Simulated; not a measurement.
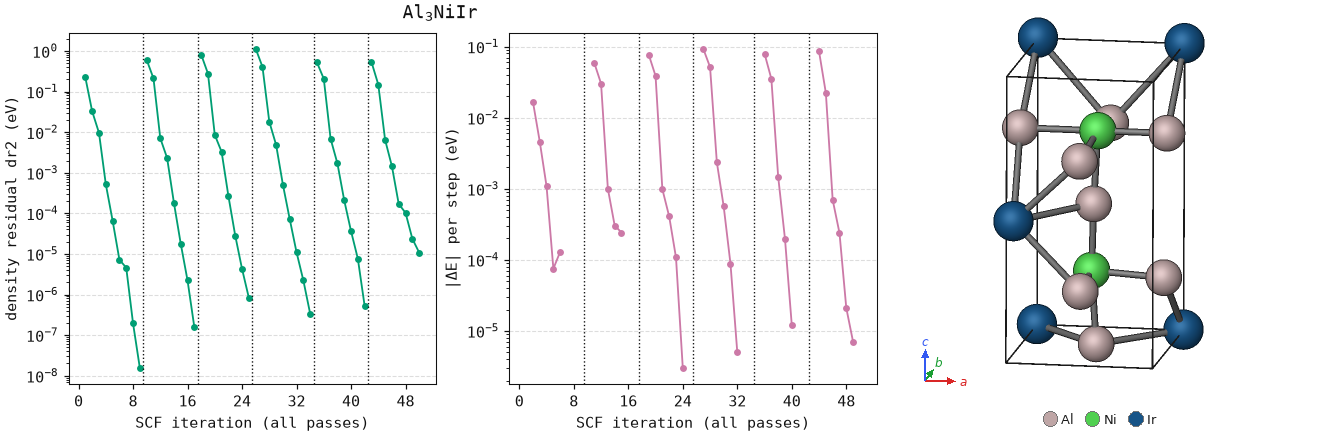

Beside the plot: the structure.

Plot: SCF iterations of a calculation: density residual dr2, step-to-step change of the Harris–Foulkes energy. The run: Al3NiIr (P1, 10 atoms in the cell), by DFT PBE, scalar-relativistic, plane waves, PAW; cutoff 420 eV, 6×6×4 k-mesh, Gaussian smearing of 0.2 eV, no spin polarisation. Each stretch between dotted lines is the SCF of one geometry step of a relaxation. Energy differences below 3 × 10⁻⁶ eV aren't drawn. The starting density is a sum of atomic densities corrected by a trained network.

It was still iterating, at step 50, when the time limit ended it. There are 6 passes, of 9, 8, 8, 9, 8 and 8 iterations. In pass 6, the residual is still falling at the last step (down to 1.1 × 10⁻⁵). The residual starts near 0.2 and ends near 10⁻⁵ eV.

Timing: the PBE cell relaxation behind this (10 atoms in its input) was stopped at its time limit after 9.8 min of wall time on one thread of Arm Neoverse V1, with a peak memory of 0.75 GiB. The host was shared, and the program was a development build.
